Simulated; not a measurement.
# C6H7N: single points with varied inputs

How do the results and run time of C6H7N respond when the settings are drawn wide?

Program: an electronic-structure code, Gaussian basis. Level of theory: the settings change from run to run. These are calculated values, not measurements.

## 1. The relaxed structure

The geometry comes from an earlier relaxation with PBE0-D4 in a triple-zeta def2 set; it is a stationary point, not always the lowest conformer.

SMILES `Cc1cccnc1`, 14 atoms, charge 0, spin multiplicity 1.

Atoms are counted from 1 here; the program's logs count them from 0.

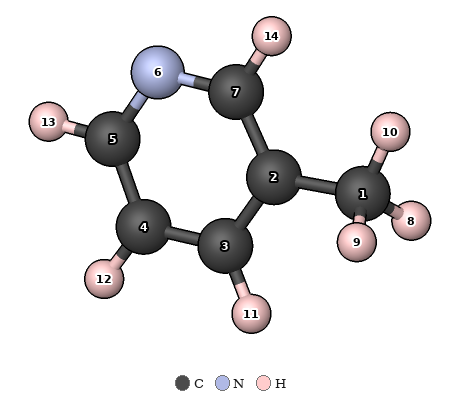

The structure; carbon dark grey, nitrogen light blue, hydrogen pink; atoms are numbered from 1 in the order of the file.

## 2. SVWN5/def2-SVP

Options: multiplicity 3, the search for lower states set to full.

in.yaml reads:

```yaml
crystal:
  periodic: [false, false, false]
  atoms:
    - {symbol: C, position_ang: [0.523989, -1.514194, 1.329696]}
    - {symbol: C, position_ang: [0.223325, -0.406922, 0.370099]}
    - {symbol: C, position_ang: [-1.072229, -0.130468, -0.052268]}
    - {symbol: C, position_ang: [-1.292633, 0.905686, -0.941057]}
    - {symbol: C, position_ang: [-0.203185, 1.640954, -1.385676]}
    - {symbol: N, position_ang: [1.041860, 1.397550, -0.998251]}
    - {symbol: C, position_ang: [1.234079, 0.398956, -0.144690]}
    - {symbol: H, position_ang: [0.205130, -2.480881, 0.930984]}
    - {symbol: H, position_ang: [0.003447, -1.366960, 2.279674]}
    - {symbol: H, position_ang: [1.593061, -1.573995, 1.539043]}
    - {symbol: H, position_ang: [-1.902757, -0.725406, 0.315298]}
    - {symbol: H, position_ang: [-2.291490, 1.143693, -1.287004]}
    - {symbol: H, position_ang: [-0.339895, 2.461961, -2.084149]}
    - {symbol: H, position_ang: [2.264398, 0.220726, 0.157002]}
basis:
  gaussian: {orbitals: def2-SVP}
magnetization: {spin_polarized: true, initial_magnetization: 2}
hamiltonian: {xc: {name: SVWN5}}
scf: {lower_state_search: full}
output: {forces: true}
```

The run is started by

```sh
> dft run in.yaml --threads 2 --pin off --events-out ev --progress --plain --max-ram 32768MiB --backend cpu
```

The log of the run:

```text
Functional definition: SVWN5
  name "SVWN5"
  cite "Dirac, Proc. Camb. Phil. Soc. 26, 376 (1930) doi:10.1017/S0305004100016108"
  cite "Slater, Phys. Rev. 81, 385 (1951) doi:10.1103/PhysRev.81.385"
  cite "Vosko, Wilk & Nusair, Can. J. Phys. 58, 1200 (1980) doi:10.1139/p80-159"
  exchange = slater_x
  correlation = vwn5_c
1526 factors; their error is unknown
mean field evaluation 1: about -7731.6456 eV, gradient 5.1e1 eV
mean field evaluation 2: about -7709.0250 eV, gradient 8.2e1 eV
mean field evaluation 4: about -7743.9558 eV, gradient 2.0e1 eV
mean field evaluation 8: about -7745.8468 eV, gradient 3.0e0 eV
mean field evaluation 16: about -7745.8860 eV, gradient 6.2e-2 eV
mean field evaluation 32: about -7745.8079 eV, gradient 4.0e-4 eV
mean field evaluation 64: about -7745.1689 eV, gradient 5.8e0 eV
mean field evaluation 96: about -7711.2587 eV, gradient 6.5e1 eV
mean field evaluation 128: about -7741.2344 eV, gradient 7.4e0 eV
mean field evaluation 160: about -7628.6413 eV, gradient 1.1e2 eV
mean field evaluation 192: about -7745.7301 eV, gradient 5.7e0 eV
mean field evaluation 224: about -7745.8024 eV, gradient 2.6e-1 eV
mean field evaluation 256: about -7745.1547 eV, gradient 1.2e1 eV
mean field evaluation 288: about -7521.0731 eV, gradient 1.9e2 eV
mean field -7745.80789855 eV, -284.6531899746 hartree, gradient 3.1e-6 eV, S^2 2.004341; 19 other end points of the search recorded, 0 dependent functions left out
the calculation of the forces begins
reference -7745.80792910 eV, -284.6531910973 hartree; 26, 24 occupied and 107, 109 virtual orbitals, 1526 factors
Total energy: -7745.80792910 eV, -284.6531910973 hartree
Atom 0 at     0.523989    -1.514194     1.329696 Å, force     0.180326     1.068503    -0.454725 eV/Å
Atom 1 at     0.223325    -0.406922     0.370099 Å, force     1.042295    -0.503358     0.031310 eV/Å
Atom 2 at    -1.072229    -0.130468    -0.052268 Å, force    -0.983417    -0.452185     0.295855 eV/Å
Atom 3 at    -1.292633     0.905686    -0.941057 Å, force     0.846531     0.712366     0.136350 eV/Å
Atom 4 at    -0.203185     1.640954    -1.385676 Å, force    -1.229511     1.357138    -1.045305 eV/Å
Atom 5 at     1.041860     1.397550    -0.998251 Å, force    -0.793963    -0.649307     0.736261 eV/Å
Atom 6 at     1.234079     0.398956    -0.144690 Å, force     1.555105    -1.131551     0.421083 eV/Å
Atom 7 at     0.205130    -2.480881     0.930984 Å, force    -0.278682    -0.523650    -0.340613 eV/Å
Atom 8 at     0.003447    -1.366960     2.279674 Å, force    -0.364929     0.068054     0.544325 eV/Å
Atom 9 at     1.593061    -1.573995     1.539043 Å, force     0.611152    -0.076576     0.133492 eV/Å
Atom 10 at    -1.902757    -0.725406     0.315298 Å, force    -0.454116    -0.406770     0.163230 eV/Å
Atom 11 at    -2.291490     1.143693    -1.287004 Å, force    -0.487396     0.293016    -0.441341 eV/Å
Atom 12 at    -0.339895     2.461961    -2.084149 Å, force    -0.256779     0.343628    -0.731100 eV/Å
Atom 13 at     2.264398     0.220726     0.157002 Å, force     0.613382    -0.099308     0.551177 eV/Å
Dipole moment:     0.026801    -0.086604     0.062529 e Å
```

Wall time 24 s (2 threads of AMD EPYC 7R13, shared host).

Largest force 2.109 eV/Å, dipole 0.53 D, ⟨S²⟩ 2.004.

## 3. PBE-QIDH/6-31++G**

Options: density fitting with cc-pVTZ-jkfit.

in.yaml: that of step 2 with these lines changed.

```diff
@@ -18,6 +18,4 @@
 basis:
-  gaussian: {orbitals: def2-SVP}
-magnetization: {spin_polarized: true, initial_magnetization: 2}
-hamiltonian: {xc: {name: SVWN5}}
-scf: {lower_state_search: full}
+  gaussian: {orbitals: "6-31++G**", fitting: {mean_field: cc-pVTZ-jkfit}}
+hamiltonian: {xc: {name: PBE-QIDH}}
 output: {forces: true}
```

Same command.

The log of the run:

```text
Functional definition: PBE-QIDH
  name "PBE-QIDH"
  cite "Brémond, Sancho-García, Pérez-Jiménez & Adamo, J. Chem. Phys. 141, 031101 (2014) doi:10.1063/1.4890314"
  cite "Perdew, Burke & Ernzerhof, Phys. Rev. Lett. 77, 3865 (1996) doi:10.1103/PhysRevLett.77.3865"
  parameter a = 3^(-1/3)
  parameter c = 1/3
  exchange = (1 - a)*pbe_x + a*exact_x
  correlation = (1 - c)*pbe_c + c*(mp2_os + mp2_ss)
763 factors; integrals over basis functions are off by at most 1.4e-1 eV
mean field evaluation 1: about -7798.2268 eV, gradient 4.8e1 eV
mean field evaluation 2: about -7798.2220 eV, gradient 4.8e1 eV
mean field evaluation 4: about -7804.0361 eV, gradient 4.0e0 eV
mean field evaluation 8: about -7804.0794 eV, gradient 1.4e-1 eV
mean field evaluation 16: about -7804.0794 eV, gradient 8.9e-5 eV
mean field -7804.07944147 eV, -286.7946296789 hartree, gradient 1.6e-6 eV, S^2 0.000000; 0 other end points of the search recorded, 0 dependent functions left out
7 core orbitals not correlated: weight in the atoms' cores, before any rotation towards them, 1.000 or more for the frozen orbitals, at most 0.000 for the correlated occupied ones
reference -7804.07947347 eV, -286.7946308550 hartree; 18, 18 occupied and 150, 150 virtual orbitals, 763 factors
second order -30.06181299 eV of doubles, -0.00000000 eV of singles
the calculation of the forces begins
Total energy: -7814.10007780 eV, -287.1628812719 hartree
Atom 0 at     0.523989    -1.514194     1.329696 Å, force    -0.007252    -0.161078     0.131893 eV/Å
Atom 1 at     0.223325    -0.406922     0.370099 Å, force     0.037012    -0.064989     0.056932 eV/Å
Atom 2 at    -1.072229    -0.130468    -0.052268 Å, force    -0.193359    -0.175237     0.118275 eV/Å
Atom 3 at    -1.292633     0.905686    -0.941057 Å, force    -0.261003     0.079925    -0.106385 eV/Å
Atom 4 at    -0.203185     1.640954    -1.385676 Å, force    -0.148617     0.222003    -0.203659 eV/Å
Atom 5 at     1.041860     1.397550    -0.998251 Å, force     0.221047     0.163196    -0.103487 eV/Å
Atom 6 at     1.234079     0.398956    -0.144690 Å, force     0.258694    -0.158694     0.172894 eV/Å
Atom 7 at     0.205130    -2.480881     0.930984 Å, force     0.049470     0.119998     0.032179 eV/Å
Atom 8 at     0.003447    -1.366960     2.279674 Å, force     0.070539     0.000257    -0.113038 eV/Å
Atom 9 at     1.593061    -1.573995     1.539043 Å, force    -0.113595     0.011058    -0.026500 eV/Å
Atom 10 at    -1.902757    -0.725406     0.315298 Å, force     0.082597     0.060811    -0.038557 eV/Å
Atom 11 at    -2.291490     1.143693    -1.287004 Å, force     0.107194    -0.023138     0.035012 eV/Å
Atom 12 at    -0.339895     2.461961    -2.084149 Å, force     0.033262    -0.115483     0.099889 eV/Å
Atom 13 at     2.264398     0.220726     0.157002 Å, force    -0.135987     0.041371    -0.055449 eV/Å
Dipole moment:    -0.368954    -0.342249     0.227632 e Å
```

Wall time 14 s (2 threads of AMD EPYC 7R13, shared host).

Largest force 0.349 eV/Å, dipole 2.65 D.

## 4. wB97X-V/STO-3G

Set apart from the defaults: density fitting with cc-pVTZ-jkfit.

in.yaml: that of step 3 with these lines changed.

```diff
@@ -18,4 +18,3 @@
 basis:
-  gaussian: {orbitals: "6-31++G**", fitting: {mean_field: cc-pVTZ-jkfit}}
-hamiltonian: {xc: {name: PBE-QIDH}}
-output: {forces: true}
+  gaussian: {orbitals: STO-3G, fitting: {mean_field: cc-pVTZ-jkfit}}
+hamiltonian: {xc: {name: wB97X-V}}
```

Same command.

The log of the run:

```text
Functional definition: wB97X-V
  name "wB97X-V"
  cite "Mardirossian & Head-Gordon, Phys. Chem. Chem. Phys. 16, 9904 (2014) doi:10.1039/C3CP54374A"
  cite "Becke, J. Chem. Phys. 107, 8554 (1997) doi:10.1063/1.475007"
  cite "Vydrov & Van Voorhis, J. Chem. Phys. 133, 244103 (2010) doi:10.1063/1.3521275"
  parameter omega = 0.3/bohr
  parameter cx = 0.167
  parameter cx1 = 0.603
  parameter cx2 = 1.194
  parameter css0 = 0.556
  parameter css1 = -0.257
  parameter cos0 = 1.219
  parameter cos1 = -1.850
  parameter b = 6.0
  parameter c = 0.01
  exchange = spin_sum(e_x_unif_sr(omega)*poly(b97_u_x, 1 - cx, cx1, cx2)) + cx*exact_x_sr(omega) + exact_x_lr(omega)
  correlation = spin_sum(e_c_pw_same_spin*poly(b97_u_same, css0, css1))
      + integral(e_c_pw_opposite_spin*poly(b97_u_opposite, cos0, cos1)) + vv10(b, c)
763 factors; integrals over basis functions are off by at most 8.1e-4 eV
763 factors; integrals over basis functions are off by at most 3.0e-7 eV
mean field evaluation 1: about -7726.5136 eV, gradient 2.0e1 eV
mean field evaluation 2: about -7727.2301 eV, gradient 1.7e1 eV
mean field evaluation 4: about -7727.9207 eV, gradient 6.8e-1 eV
mean field evaluation 8: about -7727.9260 eV, gradient 1.3e-2 eV
mean field -7727.92597969 eV, -283.9960415772 hartree, gradient 3.5e-5 eV, S^2 0.000000; 0 other end points of the search recorded, 0 dependent functions left out
reference -7727.92597843 eV, -283.9960415310 hartree; 25, 25 occupied and 17, 17 virtual orbitals, 763 factors
Total energy: -7727.92597843 eV, -283.9960415310 hartree
```

It took 4.3 s on 2 threads of AMD EPYC 7R13, shared host.

## 5. wB97X-V/def2-SVPD

Options: charge +1, multiplicity 2.

in.yaml: that of step 4 with these lines changed.

```diff
@@ -18,3 +18,6 @@
 basis:
-  gaussian: {orbitals: STO-3G, fitting: {mean_field: cc-pVTZ-jkfit}}
+  gaussian: {orbitals: def2-SVPD}
+total_charge: 1
+magnetization: {spin_polarized: true, initial_magnetization: 1}
 hamiltonian: {xc: {name: wB97X-V}}
+output: {forces: true}
```

Launched as before.

The log of the run:

```text
Functional definition: wB97X-V
  name "wB97X-V"
  cite "Mardirossian & Head-Gordon, Phys. Chem. Chem. Phys. 16, 9904 (2014) doi:10.1039/C3CP54374A"
  cite "Becke, J. Chem. Phys. 107, 8554 (1997) doi:10.1063/1.475007"
  cite "Vydrov & Van Voorhis, J. Chem. Phys. 133, 244103 (2010) doi:10.1063/1.3521275"
  parameter omega = 0.3/bohr
  parameter cx = 0.167
  parameter cx1 = 0.603
  parameter cx2 = 1.194
  parameter css0 = 0.556
  parameter css1 = -0.257
  parameter cos0 = 1.219
  parameter cos1 = -1.850
  parameter b = 6.0
  parameter c = 0.01
  exchange = spin_sum(e_x_unif_sr(omega)*poly(b97_u_x, 1 - cx, cx1, cx2)) + cx*exact_x_sr(omega) + exact_x_lr(omega)
  correlation = spin_sum(e_c_pw_same_spin*poly(b97_u_same, css0, css1))
      + integral(e_c_pw_opposite_spin*poly(b97_u_opposite, cos0, cos1)) + vv10(b, c)
1637 factors; their error is unknown
604 factors; integrals over basis functions are off by at most 4.6e-6 eV
mean field evaluation 1: about -7804.0150 eV, gradient 3.3e1 eV
mean field evaluation 2: about -7806.9656 eV, gradient 2.3e1 eV
mean field evaluation 4: about -7809.1679 eV, gradient 1.5e0 eV
mean field evaluation 8: about -7809.1916 eV, gradient 1.2e-1 eV
mean field evaluation 16: about -7809.1079 eV, gradient 3.0e-3 eV
mean field evaluation 32: about -7809.1079 eV, gradient 2.0e-5 eV
mean field -7809.10791106 eV, -286.9794225279 hartree, gradient 1.9e-6 eV, S^2 0.770376; 4 other end points of the search recorded, 0 dependent functions left out
the calculation of the forces begins
reference -7809.10790883 eV, -286.9794224461 hartree; 25, 24 occupied and 171, 172 virtual orbitals, 1637 factors
Total energy: -7809.10790883 eV, -286.9794224461 hartree
Atom 0 at     0.523989    -1.514194     1.329696 Å, force     0.491405     0.578086    -0.403287 eV/Å
Atom 1 at     0.223325    -0.406922     0.370099 Å, force    -1.311122    -2.113022     1.545871 eV/Å
Atom 2 at    -1.072229    -0.130468    -0.052268 Å, force    -1.412980     0.392705    -0.532606 eV/Å
Atom 3 at    -1.292633     0.905686    -0.941057 Å, force    -1.537786    -1.730350     1.197746 eV/Å
Atom 4 at    -0.203185     1.640954    -1.385676 Å, force     1.516303     1.131294    -0.705145 eV/Å
Atom 5 at     1.041860     1.397550    -0.998251 Å, force     0.742188    -0.358647     0.405136 eV/Å
Atom 6 at     1.234079     0.398956    -0.144690 Å, force     2.173466     2.146362    -1.444739 eV/Å
Atom 7 at     0.205130    -2.480881     0.930984 Å, force    -0.283047    -0.270709    -0.182716 eV/Å
Atom 8 at     0.003447    -1.366960     2.279674 Å, force    -0.347414     0.082093     0.244535 eV/Å
Atom 9 at     1.593061    -1.573995     1.539043 Å, force     0.237306    -0.022445     0.053739 eV/Å
Atom 10 at    -1.902757    -0.725406     0.315298 Å, force    -0.215813    -0.147816     0.089059 eV/Å
Atom 11 at    -2.291490     1.143693    -1.287004 Å, force    -0.332581     0.070123    -0.107605 eV/Å
Atom 12 at    -0.339895     2.461961    -2.084149 Å, force    -0.031952     0.279017    -0.236142 eV/Å
Atom 13 at     2.264398     0.220726     0.157002 Å, force     0.312027    -0.036691     0.076154 eV/Å
Dipole moment:    -0.389499    -0.244515     0.143776 e Å
```

Run time: 1.9 min. Hardware: 2 threads of AMD EPYC 7R13, shared host; peak memory 1.3 GiB.

Largest force 3.379 eV/Å, ⟨S²⟩ 0.770.

## 6. RPBE/pcseg-2

Options: a grid of angular degree 47, a point charge of 2.00 e beside it, D3(BJ) dispersion, the search for lower states set to light.

in.yaml: that of step 5 with these lines changed.

```diff
@@ -18,6 +18,4 @@
 basis:
-  gaussian: {orbitals: def2-SVPD}
-total_charge: 1
-magnetization: {spin_polarized: true, initial_magnetization: 1}
-hamiltonian: {xc: {name: wB97X-V}}
-output: {forces: true}
+  gaussian: {orbitals: pcseg-2, final_grid: {core_spheres: 20, valence_spheres: 16, degree: 47}, point_charges: [{charge: 2.00, position_ang: [6.681, -0.249, -0.562]}]}
+hamiltonian: {xc: {name: RPBE}, dispersion: d3bj}
+scf: {lower_state_search: light}
```

The run is started by

```sh
> dft run in.yaml --threads 2 --pin off --events-out ev --progress --plain --max-ram 32768MiB --backend cuda --devices 0, --max-vram 18GiB
```

The log of the run:

```text
Functional definition: RPBE
  name "RPBE"
  cite "Hammer, Hansen & Nørskov, Phys. Rev. B 59, 7413 (1999) doi:10.1103/PhysRevB.59.7413"
  cite "Perdew, Burke & Ernzerhof, Phys. Rev. Lett. 77, 3865 (1996) doi:10.1103/PhysRevLett.77.3865"
  parameter kappa = 0.804
  parameter beta = 0.06672455060314922
  exchange = rpbe_x(kappa = kappa, mu = beta*pi^2/3)
  correlation = pbe_c(beta = beta)
1476 factors; their error is unknown
mean field evaluation 1: about -7813.4817 eV, gradient 8.1e1 eV
mean field evaluation 2: about -7748.5480 eV, gradient 1.5e2 eV
mean field evaluation 4: about -7829.2045 eV, gradient 1.4e1 eV
mean field evaluation 8: about -7829.8383 eV, gradient 5.8e-1 eV
mean field evaluation 16: about -7829.7311 eV, gradient 4.3e-3 eV
mean field -7829.73105985 eV, -287.7373092670 hartree, gradient 5.3e-5 eV, S^2 0.000000; 0 other end points of the search recorded, 0 dependent functions left out
reference -7829.73111495 eV, -287.7373112920 hartree; 25, 25 occupied and 283, 283 virtual orbitals, 1476 factors
Total energy: -7831.52459421 eV, -287.8032204391 hartree
```

Run time: 5.5 s. Hardware: 1 × H100 (card shared with other runs) with 2 threads of AMD EPYC 7R13, shared host; peak host memory 0.84 GiB.

## 7. PBE0/def2-SVPD

Options: unrestricted orbitals, D3(BJ) with three-body dispersion.

in.yaml: that of step 6 with these lines changed.

```diff
@@ -18,4 +18,5 @@
 basis:
-  gaussian: {orbitals: pcseg-2, final_grid: {core_spheres: 20, valence_spheres: 16, degree: 47}, point_charges: [{charge: 2.00, position_ang: [6.681, -0.249, -0.562]}]}
-hamiltonian: {xc: {name: RPBE}, dispersion: d3bj}
-scf: {lower_state_search: light}
+  gaussian: {orbitals: def2-SVPD}
+magnetization: {spin_polarized: true, initial_magnetization: 0}
+hamiltonian: {xc: {name: PBE0}, dispersion: d3bjatm}
+output: {forces: true}
```

The run is started by

```sh
> dft run in.yaml --threads 2 --pin off --events-out ev --progress --plain --max-ram 32768MiB --backend cpu
```

The log of the run:

```text
Functional definition: PBE0
  name "PBE0"
  cite "Adamo & Barone, J. Chem. Phys. 110, 6158 (1999) doi:10.1063/1.478522"
  cite "Perdew, Burke & Ernzerhof, Phys. Rev. Lett. 77, 3865 (1996) doi:10.1103/PhysRevLett.77.3865"
  parent pbe
  parameter a = 0.25
  parameter kappa = 0.804
  parameter beta = 0.06672455060314922
  exchange = (1 - a)*pbe_x(kappa = kappa, mu = beta*pi^2/3) + a*exact_x
  correlation = pbe_c(beta = beta)
1637 factors; their error is unknown
mean field evaluation 1: about -7804.7968 eV, gradient 3.6e1 eV
mean field evaluation 2: about -7804.4618 eV, gradient 3.7e1 eV
mean field evaluation 4: about -7811.4872 eV, gradient 2.5e0 eV
mean field evaluation 8: about -7811.5079 eV, gradient 4.9e-2 eV
mean field evaluation 16: about -7811.4483 eV, gradient 2.3e-4 eV
mean field -7811.44826289 eV, -287.0654288716 hartree, gradient 3.7e-5 eV, S^2 0.000000; 0 other end points of the search recorded, 0 dependent functions left out
the calculation of the forces begins
reference -7811.44829752 eV, -287.0654301440 hartree; 25, 25 occupied and 171, 171 virtual orbitals, 1637 factors
Total energy: -7811.75430979 eV, -287.0766758875 hartree
Atom 0 at     0.523989    -1.514194     1.329696 Å, force    -0.002082     0.097083    -0.080411 eV/Å
Atom 1 at     0.223325    -0.406922     0.370099 Å, force     0.052843    -0.201827     0.171267 eV/Å
Atom 2 at    -1.072229    -0.130468    -0.052268 Å, force    -0.104002    -0.055224     0.033403 eV/Å
Atom 3 at    -1.292633     0.905686    -0.941057 Å, force    -0.081655     0.011813    -0.024166 eV/Å
Atom 4 at    -0.203185     1.640954    -1.385676 Å, force     0.158028     0.132747    -0.083493 eV/Å
Atom 5 at     1.041860     1.397550    -0.998251 Å, force     0.011870     0.001679    -0.001854 eV/Å
Atom 6 at     1.234079     0.398956    -0.144690 Å, force     0.194576     0.139146    -0.082165 eV/Å
Atom 7 at     0.205130    -2.480881     0.930984 Å, force    -0.071052    -0.205018    -0.085236 eV/Å
Atom 8 at     0.003447    -1.366960     2.279674 Å, force    -0.114501     0.031689     0.201152 eV/Å
Atom 9 at     1.593061    -1.573995     1.539043 Å, force     0.213171    -0.022059     0.049783 eV/Å
Atom 10 at    -1.902757    -0.725406     0.315298 Å, force    -0.199616    -0.143511     0.088030 eV/Å
Atom 11 at    -2.291490     1.143693    -1.287004 Å, force    -0.252611     0.062628    -0.089533 eV/Å
Atom 12 at    -0.339895     2.461961    -2.084149 Å, force    -0.051252     0.205107    -0.177568 eV/Å
Atom 13 at     2.264398     0.220726     0.157002 Å, force     0.246281    -0.054254     0.080791 eV/Å
Dipole moment:    -0.346209    -0.329585     0.220555 e Å
```

It took 16 s on 2 threads of AMD EPYC 7R13, shared host; peak memory 0.7 GiB.

Largest force 0.276 eV/Å, dipole 2.53 D, ⟨S²⟩ 0.000.

## 8. SPW92/STO-3G

This run has charge +1, multiplicity 2.

in.yaml: that of step 7 with these lines changed.

```diff
@@ -18,5 +18,5 @@
 basis:
-  gaussian: {orbitals: def2-SVPD}
-magnetization: {spin_polarized: true, initial_magnetization: 0}
-hamiltonian: {xc: {name: PBE0}, dispersion: d3bjatm}
-output: {forces: true}
+  gaussian: {orbitals: STO-3G}
+total_charge: 1
+magnetization: {spin_polarized: true, initial_magnetization: 1}
+hamiltonian: {xc: {name: SPW92}}
```

The command is unchanged.

The log of the run:

```text
Functional definition: SPW92
  name "SPW92"
  cite "Dirac, Proc. Camb. Phil. Soc. 26, 376 (1930) doi:10.1017/S0305004100016108"
  cite "Slater, Phys. Rev. 81, 385 (1951) doi:10.1103/PhysRev.81.385"
  cite "Perdew & Wang, Phys. Rev. B 45, 13244 (1992) doi:10.1103/PhysRevB.45.13244"
  exchange = slater_x
  correlation = pw_c
594 factors; integrals over basis functions are off by at most 4.2e-5 eV
mean field evaluation 1: about -7648.6515 eV, gradient 1.5e1 eV
mean field evaluation 2: about -7609.9565 eV, gradient 7.0e1 eV
mean field evaluation 4: about -7649.9121 eV, gradient 1.3e1 eV
mean field evaluation 8: about -7650.9851 eV, gradient 7.2e-1 eV
mean field evaluation 16: about -7650.7553 eV, gradient 8.3e-4 eV
mean field evaluation 32: about -7650.6682 eV, gradient 1.3e0 eV
mean field evaluation 64: about -7650.4595 eV, gradient 5.8e0 eV
mean field -7650.75533040 eV, -281.1600725241 hartree, gradient 2.4e-6 eV, S^2 0.753370; 14 other end points of the search recorded, 0 dependent functions left out
reference -7650.75535671 eV, -281.1600734907 hartree; 25, 24 occupied and 17, 18 virtual orbitals, 594 factors
Total energy: -7650.75535671 eV, -281.1600734907 hartree
```

Wall time 3.7 s (2 threads of AMD EPYC 7R13, shared host).

⟨S²⟩ 0.753.

(Continued in part 2 of 2.)
